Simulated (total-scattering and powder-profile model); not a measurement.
# Small-angle scattering by a nanoparticle of KCr₅S₈

A sphere 1.6 nm across, with 117 atoms, was cut from crystalline KCr₅S₈, and its scattering of neutrons was summed over all pairs of atoms. It lies in vacuum.

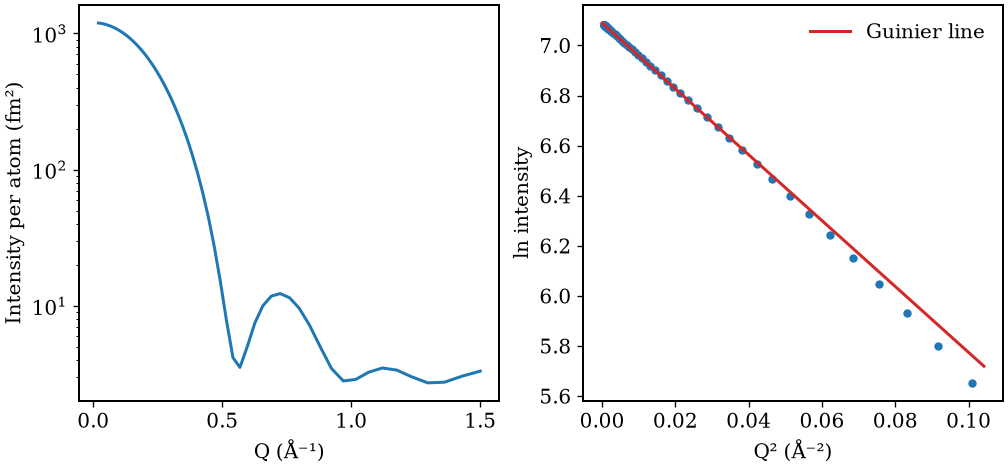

At small Q the intensity follows exp(−Q²R_g²/3). The slope of ln I against Q² is −13.2 Å², so R_g = √(3 × 13.2) = 6.3 Å; the atoms' positions give 6.2 Å. For a smooth sphere R_g = √(3/5) R, 6.2 Å for the radius of 8 Å. The first minimum, at 0.56 Å⁻¹, tells the size too: a sphere has it where QR = 4.49, so R = 8.0 Å.

Unless a measurement is named, the values are calculated.
